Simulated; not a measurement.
## CeO2: lattice thermal conductivity against temperature, fitted and tested on a withheld row

System: CeO2, 1 Ce and 2 O in the cell, space group Fm-3m. Cell as run: a = 3.817, b = 3.817, c = 3.817 Å, angles 60.0, 60.0, 60.0°, 3 atoms. From the study “Phonon transport in CeO2 (Fm-3m)”.

Method: DFT PBEsol, scalar-relativistic, plane waves, PAW; PAW set soft_1. Settings shared by all rows: cutoff 420 eV, 12×12×12 k-mesh, fixed occupations, search for lower states off, third order supercell 3×3×3, pair cutoff 4.825 Å, distances inside cutoff 5, atoms in the supercell 81, q-mesh of the transport sums 19×19×19, isotopes natural, dipole term asked on, 6×6×6 q-mesh, PAW set soft 1. The program's warnings: phonon interpolation lacks quadrupole term and rigid motions undeclared. A measured thermal conductivity near room temperature is 10.8 W/m/K (arXiv:1611.05481); the calculated 13.3 W/m/K differs by +23 %. Four-phonon, defect and boundary scattering, which are left out, would lower the calculated value; thermal expansion is left out too. The conductivities include the coherence part between close branches; the shares for grains, isotopes, branches and paths are of the relaxation-time populations alone. Cubic couplings among atoms farther apart than the pair cutoff are dropped, and neither the cutoff nor the q-mesh was shown to be converged here.

The table, with one value held back:

| temperature (K) | lattice thermal conductivity (W/m/K) |
| --- | --- |
| 100 | 48.66 |
| 150 | 28.02 |
| 200 | 20.20 |
| 300 | ? |
| 400 | 10.02 |
| 500 | 8.10 |
| 600 | 6.83 |
| 800 | 5.25 |

**Question.** Choose a law, fit it, and give the withheld lattice thermal conductivity (temperature = 300 K).

**Law.** When phonons scatter mainly on other phonons, their number grows with T and κ falls roughly as 1/T at high temperature, a straight line of ln κ against ln T. Only rows from 300 K up are used. In symbols, ln κ = c0 + c1 ln T, with lattice thermal conductivity in W/m/K.

**Fit.** Least squares on 4 rows: the means are 6.3219 for ln T and 1.994 for ln κ; the sums about the means are Sxx = 0.257854 and Sxy = -0.240374. So c1 = Sxy/Sxx = -0.93221 and c0 = 1.994 − c1 × 6.3219 = 7.8873.

| temperature (K) | ln T | ln κ | computed | fit | computed − fit |
| --- | --- | --- | --- | --- | --- |
| 400 | 5.9915 | 2.3046 | 10.02 | 9.994 | 0.026 |
| 500 | 6.2146 | 2.0919 | 8.10 | 8.117 | -0.017 |
| 600 | 6.3969 | 1.9213 | 6.83 | 6.849 | -0.019 |
| 800 | 6.6846 | 1.6582 | 5.25 | 5.238 | 0.012 |

The exponent is c1 = -0.932, against −1 for the simple law.

**Prediction.** At temperature = 300 K, ln T = 5.7038, the fit gives ln κ = 2.5702, so the law predicts 13.068 W/m/K. The computed value is 13.28 W/m/K, 0.212 above the prediction (1.6 % of it). The row lies beyond the fitted rows, so this is an extrapolation.

So the prediction fails: the law follows the fitted rows but not this one.

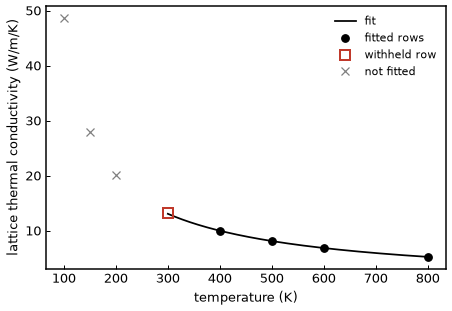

The rows, the fitted law and the withheld row.

The run (finite-displacement phonons and thermal conductivity, PBEsol, CeO2, 3 atoms in the unit cell, k-mesh 12×12×12, cutoff 420 eV, q-mesh 6×6×6, third-order supercell 3×3×3, dense mesh 19×19×19) took 18 min on 1 × NVIDIA GB200 (shared by up to 2 runs) with 18 threads of Arm Neoverse V2, shared host.

[Hosts, paths, dates, database ids (printed as entryN), source tags and the programs' standing remarks are cut or masked in the printed files.]

[A step with changed settings may run another functional than the one named; its input shows which.]
